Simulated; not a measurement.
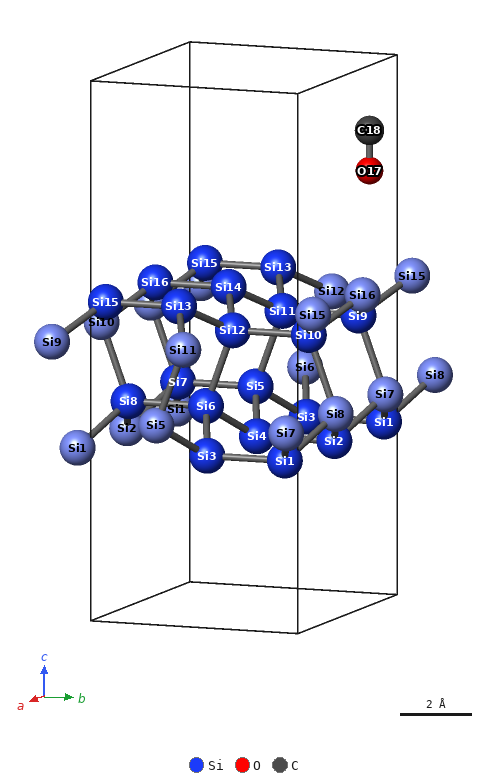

**Figure 1.** The structure as given in the input (ball-and-stick view of the cell of the calculation, with the vacuum cut short, seen slightly off an axis; neighbours outside the cell are drawn fainter; atoms are numbered from 1 in the order of the input). An atom can appear more than once, as a periodic image. Near neighbours in the periodic cell (some may lie outside the picture): Si has 3 Si at 2.23 to 2.36 Å; Si has 4 Si at 2.29 to 2.36 Å; O has 1 C at 1.15 Å; C has 1 O at 1.15 Å.

**Si16CO: single-point calculation**

System: Si16CO (slab, 18 atoms in the cell).
Method: DFT PBE+D3(BJ), scalar-relativistic, plane waves, PAW, PAW set soft_1, no spin polarisation.

The structure derives from a Materials Project entry. Figures and captions count atoms from 1; the log counts them from 0 in places.

Input file:
```yaml
crystal:
  lattice:
    - [7.6310340394, 0.0, 0.0]
    - [0.0, 6.3129357895, 0.0]
    - [0.0, 0.0, 23.3818711397]
  atoms:
    - { symbol: Si, position: [0.0, 0.9369021388, 0.1710727074] }
    - { symbol: Si, position: [0.5, 0.9369021388, 0.1710727074] }
    - { symbol: Si, position: [0.0, 0.5630978612, 0.1710727074] }
    - { symbol: Si, position: [0.5, 0.5630978612, 0.1710727074] }
    - { symbol: Si, position: [0.25, 0.4369021388, 0.2181794972] }
    - { symbol: Si, position: [0.75, 0.4369021388, 0.2181794972] }
    - { symbol: Si, position: [0.25, 0.0630978612, 0.2181794972] }
    - { symbol: Si, position: [0.75, 0.0630978612, 0.2181794972] }
    - { symbol: Si, position: [0.25, 0.9332664454, 0.3129675409] }
    - { symbol: Si, position: [0.75, 0.9332664454, 0.3129675409] }
    - { symbol: Si, position: [0.25, 0.5667335546, 0.3129675409] }
    - { symbol: Si, position: [0.75, 0.5667335546, 0.3129675409] }
    - { symbol: Si, position: [0.0, 0.4266292815, 0.3520621207] }
    - { symbol: Si, position: [0.5, 0.4266292815, 0.3520621207] }
    - { symbol: Si, position: [0.0, 0.0733707185, 0.3520621207] }
    - { symbol: Si, position: [0.5, 0.0733707185, 0.3520621207] }
    - { symbol: O, position: [0.125, 0.9266292815, 0.484643469] }
    - { symbol: C, position: [0.125, 0.9266292815, 0.5338268723] }
basis:
  ecutwfc: 420
kpoints:
  mp_grid: { grid: [4, 4, 1] }
hamiltonian:
  xc: pbe
  pseudopotentials: { kind: paw, paw: { folder: soft_1 } }
  dispersion: d3bj
scf:
  occupations: { method: gaussian, width: 0.05 }
output:
  forces: true
  eigenvalues: true
  write_density: true
  write_potential: true
  elf: true
  volumetric_format: npy
efield:
  axis: 3
  dipole_correction: true
  ramp_width: 0.04
```

Command:
```bash
dft run input.yaml --threads 1 --pin off --max-ram 3072MiB --backend cpu --events-out ev --progress --plain --runs-dir out
```

The program's output:
```
Engine: dft, aarch64-unknown-linux-gnu
Pseudopotentials: kind: paw
Pseudopotential: Si, paw, valence charge 4, recommended cutoff 420 eV (normal), [file]
Pseudopotential: O, paw, valence charge 6, recommended cutoff 420 eV (normal), [file]
Pseudopotential: C, paw, valence charge 4, recommended cutoff 420 eV (normal), [file]
Functional definition: PBE
  parameter kappa = 0.804
  parameter beta = 0.06672455060314922
  exchange = pbe_x(kappa = kappa, mu = beta*pi^2/3)
  correlation = pbe_c(beta = beta)
Crystal: 18 atoms, lattice volume = 1126.404 Å³
Basis set: ecut = 420 eV, 22067 PW (Γ), exchange–correlation on 108×90×320 points (8 copies of the dense FFT grid, shifted against one another)
Bands: 55, of which v1, the nominal top of the filled ones, is band 37 counted from 1 (36 counted from 0)
Symmetry: 1 space group operations
Space group: P1 (ITA 1), of the structure as read, at distance tolerance 1.0e-4 Å
k-points: 10 of 16 (time reversal used)
Non-local potential: Si, projectors of the file, l = 0: 2, l = 1: 2, l = 2: 1
Non-local potential: O, projectors of the file, l = 0: 2, l = 1: 2, l = 2: 1
Non-local potential: C, projectors of the file, l = 0: 2, l = 1: 2, l = 2: 1
PAW form: soft (Blöchl's): semilocal exchange-correlation on the pseudo side does not see the compensation charge
PAW one-centre angular grid: Si, 110 points (default); XC on 64 Gauss nodes
PAW one-centre angular grid: O, 110 points (default); XC on 64 Gauss nodes
PAW one-centre angular grid: C, 110 points (default); XC on 64 Gauss nodes
Initial wavefunctions: pseudopotential atomic-orbital guess
Functional: x = pbe(κ = 0.804, μ = 0.2195149727645171), c = pbe(β = 0.06672455060314922)
SCF iter   1: F=—  HF=-10989.011216 eV  |F-HF|=—  |Δ(HF+E_count)|=         —  Δρ=3.01e-2  dr2=1.23e1  ethr=3.10e-3  p=0.000 e·Å  D=2.07e-7 V/Å  ΔV_dip=-0.00 eV  dr2_dipole=1.10e-3  V_vac-E_F(+/−)=6.14/6.14 eV  ⟨swp⟩=9.4  Hψ=3480  notcnv=0  defer=27
efield: sawtooth ramp at fractional position 0.8324 (placed from the atoms, in the widest stretch of the axis that holds none; the zero of the levels goes with the place), width 0.0400; the density the first Hamiltonian is built on has a dipole p = 0.000 e·Å; the dipole correction subtracts the counter field D = 2.07e-7 V/Å, which shifts the + side's vacuum level by -0.00 eV against the − side's; the planar-averaged density in the ramp window peaks in size at 2.6e-7 e/Å³
preconditioner: auto → LDOS  [metal: Δε(μ)=0.077 eV  Ē_g=7.772 eV  σ=0.050 eV  W_gap=0.49  n_scr=102 (ndim 8)  ℏωp=9.4 eV  f_vac=0.572  D(μ)=4.28/eV (n_scr^D=8)  β→1.0]
SCF iter   2: F=—  HF=-10988.421012 eV  |F-HF|=—  |Δ(HF+E_count)|=   5.90e-1  Δρ=3.33e-2  dr2=1.31e1  ethr=3.10e-3  p=0.256 e·Å  D=4.11e-2 V/Å  ΔV_dip=-0.96 eV  dr2_dipole=3.24e-1  V_vac-E_F(+/−)=3.61/4.57 eV  ⟨swp⟩=4.2  Hψ=1573  notcnv=0  defer=115
SCF iter   3: F=—  HF=-10987.423596 eV  |F-HF|=—  |Δ(HF+E_count)|=   9.97e-1  Δρ=2.43e-2  dr2=6.80e0  ethr=3.10e-3  p=-0.175 e·Å  D=-2.81e-2 V/Å  ΔV_dip=0.66 eV  dr2_dipole=3.58e-2  V_vac-E_F(+/−)=5.78/5.12 eV  ⟨swp⟩=3.3  Hψ=1506  notcnv=0  defer=119
SCF iter   4: F=—  HF=-10986.035659 eV  |F-HF|=—  |Δ(HF+E_count)|=    1.39e0  Δρ=8.50e-3  dr2=9.63e-1  ethr=3.10e-3  p=-0.062 e·Å  D=-1.00e-2 V/Å  ΔV_dip=0.23 eV  dr2_dipole=1.48e-2  V_vac-E_F(+/−)=5.19/4.96 eV  ⟨swp⟩=2.1  Hψ=903  notcnv=0  defer=120
SCF iter   5: F=—  HF=-10985.831890 eV  |F-HF|=—  |Δ(HF+E_count)|=   2.04e-1  Δρ=1.64e-3  dr2=4.01e-2  ethr=1.30e-3  p=0.009 e·Å  D=1.47e-3 V/Å  ΔV_dip=-0.03 eV  dr2_dipole=1.56e-4  V_vac-E_F(+/−)=4.79/4.82 eV  ⟨swp⟩=2.0  Hψ=849  notcnv=0  defer=122
SCF iter   6: F=—  HF=-10985.827643 eV  |F-HF|=—  |Δ(HF+E_count)|=   4.25e-3  Δρ=2.20e-4  dr2=9.45e-4  ethr=5.42e-5  p=0.025 e·Å  D=4.01e-3 V/Å  ΔV_dip=-0.09 eV  dr2_dipole=3.04e-6  V_vac-E_F(+/−)=4.66/4.75 eV  ⟨swp⟩=2.6  Hψ=923  notcnv=0  defer=120
SCF iter   7: F=—  HF=-10985.827959 eV  |F-HF|=—  |Δ(HF+E_count)|=   3.16e-4  Δρ=8.75e-5  dr2=1.86e-4  ethr=1.28e-6  p=0.024 e·Å  D=3.80e-3 V/Å  ΔV_dip=-0.09 eV  dr2_dipole=1.82e-6  V_vac-E_F(+/−)=4.65/4.74 eV  ⟨swp⟩=2.3  Hψ=819  notcnv=0  defer=120
SCF iter   8: F=—  HF=-10985.827987 eV  |F-HF|=—  |Δ(HF+E_count)|=   2.75e-5  Δρ=3.48e-5  dr2=3.34e-5  ethr=2.51e-7  p=0.022 e·Å  D=3.53e-3 V/Å  ΔV_dip=-0.08 eV  dr2_dipole=4.55e-8  V_vac-E_F(+/−)=4.65/4.73 eV  ⟨swp⟩=2.0  Hψ=718  notcnv=0  defer=120
SCF iter   9: F=—  HF=-10985.827976 eV  |F-HF|=—  |Δ(HF+E_count)|=   1.03e-5  Δρ=1.20e-5  dr2=3.00e-6  ethr=4.51e-8  p=0.021 e·Å  D=3.42e-3 V/Å  ΔV_dip=-0.08 eV  dr2_dipole=2.29e-8  V_vac-E_F(+/−)=4.65/4.73 eV  ⟨swp⟩=2.1  Hψ=770  notcnv=0  defer=120
SCF iter  10: F=—  HF=-10985.827978 eV  |F-HF|=—  |Δ(HF+E_count)|=   1.27e-6  Δρ=3.87e-6  dr2=3.30e-7  ethr=4.05e-9  p=0.021 e·Å  D=3.38e-3 V/Å  ΔV_dip=-0.08 eV  dr2_dipole=1.72e-8  V_vac-E_F(+/−)=4.65/4.73 eV  ⟨swp⟩=2.0  Hψ=747  notcnv=0  defer=120
SCF iter  11: F=-10985.827978 eV  HF=-10985.827978 eV  |F-HF|=1.83e-8  |Δ(HF+E_count)|=   2.12e-7  Δρ=9.71e-7  dr2=2.00e-8  ethr=1.35e-10  p=0.021 e·Å  D=3.37e-3 V/Å  ΔV_dip=-0.08 eV  dr2_dipole=2.57e-11  V_vac-E_F(+/−)=4.65/4.73 eV  ⟨swp⟩=27.5  Hψ=6492  notcnv=0
SCF 1 converged in 11 iterations: F = -10985.827978 eV  dr2 = 2.00e-8
  greatest PAW one-centre occupation: 0.892 electrons in one spin orbital (limit 2), on the O atom at site 16 (counted from 0), in its partial waves of l = 0
```

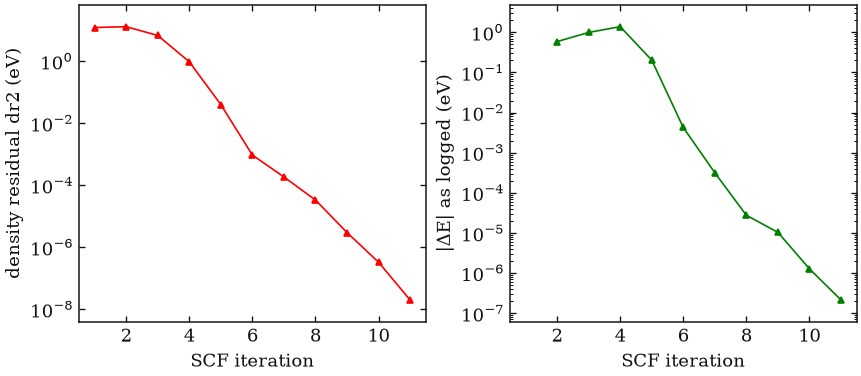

**Figure 2.** Convergence of the self-consistent field: density residual dr2 and size of the energy change against the SCF iteration. The residual falls almost steadily, with no more than small rises.

```
WARN: The output density's exchange-correlation potential varies sharply where the density is thin. Do not read a vacuum level from v_tot or v_xc, or from such a field of the output density. On a cell that repeats whose density bears no net charge and no dipole along the vacuum's axis use v_es (v_loc + v_h of the components); under efield.dipole_correction with no amplitude use v_es + v_field, which holds any external_charges[].barrier, or the levels of the report's work_function block, which leave it out; under a non-zero efield.amplitude the vacuum is tilted and has no level; on a cell that repeats and bears such a dipole with no correction it is tilted too, and efield.dipole_correction with no amplitude gives each side of its ramp a level where efield: is served; in a cell that repeats whose density bears a net charge (total_charge, or a fill off its count) it is curved and has none; of a slab under crystal.periodic whose density bears no net charge use v_es, which has a level on each side, short of where the two are joined; of another it falls or rises all the way out and has none; of a slab beside external_charges read slab_vacuum_level instead, which it has where they leave it neutral. The grid or the basis barely resolves most such structure, and the values can differ between equally converged runs; as a rule a tighter scf.convergence.dr2_threshold does not remove it. Where the density itself ripples (under the LDA too) a higher basis.ecutwfc lessens it. The files hold the spikes' plane waves up to the density's cutoff. Files: v_tot_of_output_density and the like, and their columns of v_z.tsv (output.write_potential); v_xc_of_output_density and the like, and their columns of v_comp_z.tsv (output.write_potential_components). Measured: with its Gaussian average of σ = 0.25 Å subtracted twice, the exchange-correlation potential is over 0.1 eV at 1906 of the grid points where the equally averaged density (valence and model cores) is under 1e-3 e/Å³, and 0.914 eV at the most among them, at an averaged density of 1.8e-4 e/Å³. The input density's (outcome.potential() and, of a run that writes arrays, v_tot and v_xc) is over 0.1 eV, so measured, at 1903 points of its own thin density, 0.913 eV at the most. See output.write_potential in the manual, Limitations
SCF converged after 11 iterations
Free energy (F): -10985.827978 eV
Harris-Foulkes:  -10985.827978 eV  (|F-HF|=1.83e-8)
Internal energy: -10985.823451 eV  (E = F + TS)
E sigma→0 (E₀):  -10985.825715 eV
Entropy (-TS):   -0.004526 eV (-0.251 meV/atom)
Fermi energy:    -1.373192 eV
Dipole field:    D = 0.003369 V/Å  (p = 0.020972 e·Å, saw-weighted, corrected)
Work function:   Φ+ = 4.6502 eV   Φ− = 4.7289 eV
Levels:          The Fermi level and band energies are counted from a zero that moves with the ramp; work functions are not
--- Per-component energies (eV) ---
  E_band       = -516.875088
  E_kinetic    = 881.436970
  E_local      = -17852.647043  (includes V_loc(G=0)·N_el)
  E_nonlocal   = 444.641038
  E_hartree    = 8488.986675
  E_xc         = -1008.663899
  E_vxc        = -894.590183  (∫ρ·V_xc dr)
  E_paw        = -8445.352122  (= ΣΔE_a)
  E_vpaw       = -74.022525  (= ΣTr[D̂ρ^β])
  E_aug_tail   = 0.001395  (compensation charges beyond the density's cutoff)
  E_efield     = 0.000035  (sawtooth field / dipole correction)
  E_vefield    = 0.328533  (∫n·V_field dr)
  E_ewald      = 6510.046219
  E_disp       = -4.272719  (pairwise vdW)
  E_smearing   = -0.004526  (= −TS)
  E_closure    = 0.000000  (closes the sum)
  Σ components = -10985.827978   (vs F -10985.827978, Δ=0.00e0)
--- Forces (eV/Å), atoms counted from 1 ---
  atom   1  Si    -0.00046280    -0.78062910     0.62017516
  atom   2  Si     0.00458314    -0.78269743     0.61402177
  atom   3  Si     0.00065243     0.77864122     0.62154196
  atom   4  Si    -0.00285833     0.78636364     0.63280534
  atom   5  Si     0.00137511     0.01810595    -0.59291268
  atom   6  Si    -0.00105437     0.01604515    -0.59313229
  atom   7  Si    -0.00705516    -0.01406860    -0.57989321
  atom   8  Si     0.00438639    -0.01349780    -0.58686772
  atom   9  Si    -0.00145296    -0.00758291     0.00155250
  atom  10  Si    -0.00299796    -0.00473969     0.00084414
  atom  11  Si    -0.00295723    -0.00374213    -0.00659205
  atom  12  Si     0.00355175    -0.00573788    -0.00357254
  atom  13  Si    -0.00110919    -0.06521507    -0.00054512
  atom  14  Si    -0.00158050    -0.06791759    -0.02163208
  atom  15  Si    -0.01707013     0.10888856    -0.12634216
  atom  16  Si    -0.00469031     0.06716585    -0.01200920
  atom  17  O      0.03547163    -0.03555979     1.54852129
  atom  18  C     -0.00673028     0.00617787    -1.51596483
  max |Σ_I F_I| component: 1.75e-6 eV/Å
--- Band table (eV; the first three rows and the last of 10) ---
  k-point 0: bands = ["-25.9511", "-13.0405", "-11.7276", "-11.3477", "-11.1099", "-10.6702", "-10.4204", "-9.7623", "-9.3652", "-9.2784", "-8.9457", "-8.6435", "-8.5848", "-8.5720", "-8.2056", "-7.7489", "-7.0944", "-6.7545", "-5.9931", "-5.7927", "-5.6556", "-5.3742", "-5.1849", "-4.8024", "-4.7286", "-4.0428", "-4.0206", "-3.8408", "-3.0476", "-3.0146", "-2.7206", "-2.6195", "-2.4146", "-2.2791", "-1.9783", "-1.4804", "-1.4428", "-1.3103", "-1.0889", "-0.1807", "0.0883", "0.3249", "0.7225", "0.8044", "0.9200", "0.9292", "1.1878", "1.6761", "1.6805", "1.6918", "1.7166", "1.8341", "2.0829", "2.1213", "2.4875"]
  k-point 1: bands = ["-25.9511", "-12.8381", "-11.5346", "-11.3457", "-11.1657", "-11.0972", "-10.3064", "-10.0667", "-9.8560", "-9.6756", "-8.7158", "-8.5875", "-8.5834", "-8.1198", "-7.8190", "-7.6155", "-7.3037", "-7.2979", "-5.9931", "-5.8419", "-5.0803", "-5.0326", "-4.7361", "-4.6052", "-4.1144", "-3.8767", "-3.5213", "-3.4346", "-3.4010", "-3.3363", "-2.8884", "-2.7707", "-2.4659", "-2.4488", "-2.1205", "-1.8257", "-1.5447", "-1.4232", "-1.0460", "-0.4324", "-0.0171", "0.1936", "0.3295", "0.6301", "0.8566", "0.8756", "0.9885", "1.0524", "1.5328", "1.6856", "1.8105", "1.9079", "2.1019", "2.1814", "2.4502"]
  k-point 2: bands = ["-25.9511", "-12.2816", "-12.2076", "-11.1307", "-10.9906", "-10.8947", "-10.7052", "-10.5336", "-10.1535", "-9.5957", "-8.5893", "-8.5863", "-8.3694", "-8.2354", "-8.0915", "-8.0313", "-6.9560", "-6.8469", "-5.9777", "-5.4164", "-5.3868", "-4.1201", "-4.0903", "-4.0541", "-3.7610", "-3.7211", "-3.7021", "-3.6700", "-3.4458", "-3.4026", "-3.3662", "-2.5631", "-2.4563", "-2.4112", "-2.3551", "-2.3437", "-1.8987", "-1.1431", "-0.9304", "-0.6364", "-0.3830", "0.2945", "0.4738", "0.5030", "0.6353", "0.7249", "0.8356", "0.8569", "0.9112", "0.9778", "1.0958", "1.6934", "1.7097", "1.7815", "1.8447"]
  k-point 9: bands = ["-25.9511", "-11.7463", "-11.7406", "-11.6891", "-11.6864", "-11.1078", "-10.5124", "-10.5075", "-10.3741", "-10.3708", "-8.5884", "-8.5849", "-7.4982", "-7.4978", "-7.3646", "-7.3635", "-6.1391", "-6.1367", "-6.0626", "-6.0605", "-5.9755", "-4.8374", "-4.8319", "-4.6417", "-4.6350", "-4.0297", "-4.0293", "-3.8992", "-3.8984", "-3.3854", "-3.3835", "-3.2800", "-3.2779", "-2.0407", "-2.0233", "-1.8358", "-1.8279", "-1.0933", "-1.0923", "-0.8562", "-0.8224", "0.8242", "0.8749", "1.0234", "1.0274", "1.1041", "1.1198", "1.9775", "1.9869", "2.0069", "2.0411", "2.6801", "2.7003", "2.9150", "2.9246"]
```

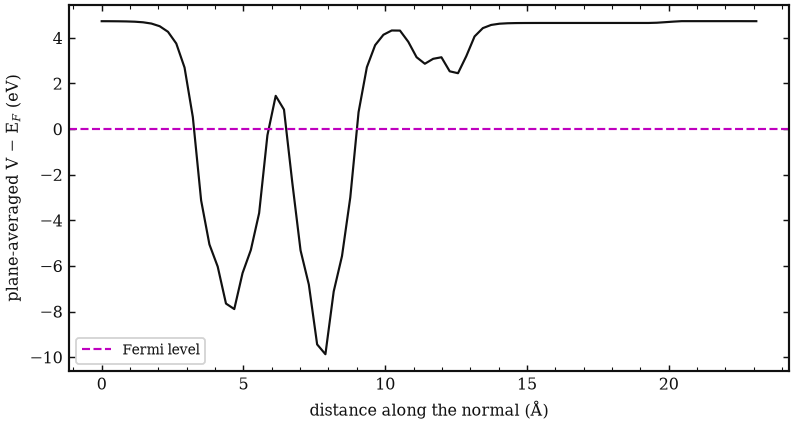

**Figure 3.** Plane average of the electrostatic potential energy of an electron across the cell, from the Fermi level. The vacuum level lies 4.65 eV above the Fermi level on the upper side and 4.73 eV on the lower.

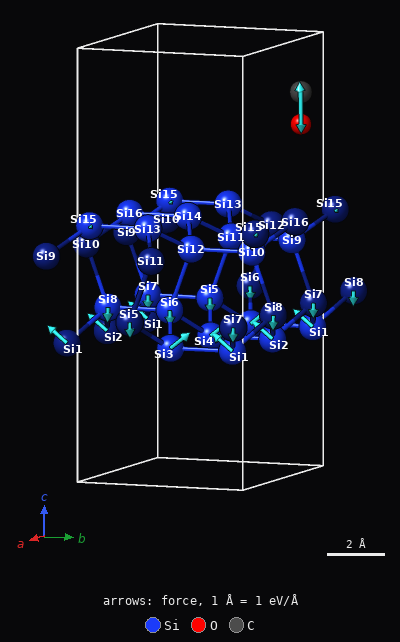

**Figure 4.** Forces on the atoms as teal arrows (ball-and-stick view of the cell of the calculation, with the vacuum cut short, seen slightly off an axis; neighbours outside the cell are drawn fainter; atoms are numbered from 1 in the order of the input); the smallest are left out. The largest act on O17 (1.55 eV/Å); C18 (1.52 eV/Å); Si4 (1.01 eV/Å); Si1, Si3 (1.00 eV/Å), among others. The geometry is not a stationary point of this energy.

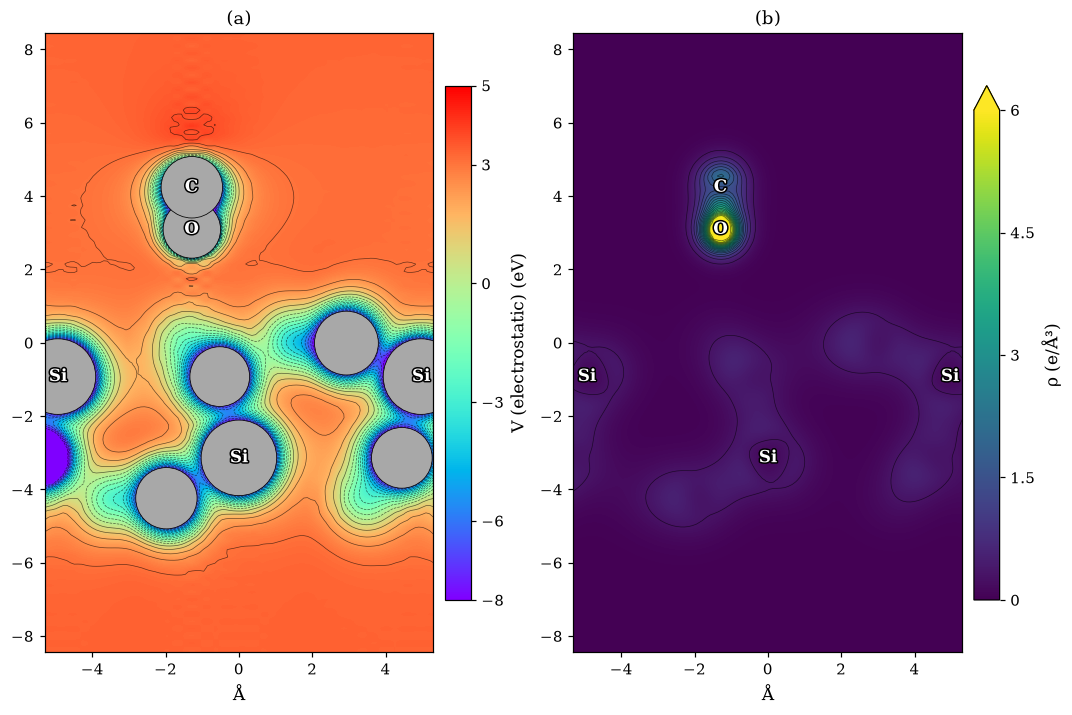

**Figure 5.** (a) electrostatic potential (local pseudopotential plus Hartree) felt by an electron; (b) valence charge density (pseudo) on the (11̄0) plane of the calculation cell, a cut from vacuum to vacuum. Grey discs, where drawn, cover atomic cores. The section cuts through Si, O and C sites. C–O (1.15 Å): the density is about 4 e/Å³ at the midpoint. The density dies away to nearly zero in the vacuum. Core electrons are frozen (PAW), so the fields are smoothed inside the atomic spheres.

Results in brief:

| quantity | value |
| --- | --- |
| outcome | converged |
| electrons treated | 74 |
| free energy | −10985.8280 eV |
| work function, top face | 4.65 eV |
| work function, bottom face | 4.73 eV |
| Fermi energy | −1.373 eV |
| gap on the k-point mesh | none (metallic) |
| work function (upper face) | 4.65 eV |
| largest force (length of the vector) | 1.549 eV/Å |
| hardware | 1 thread of Arm Neoverse V2, 24 GiB of memory available, shared host |
| wall time | 84 s |
| peak memory | 1.1 GiB |

Warnings of the run: the exchange-correlation potential is rough where the density is thin.
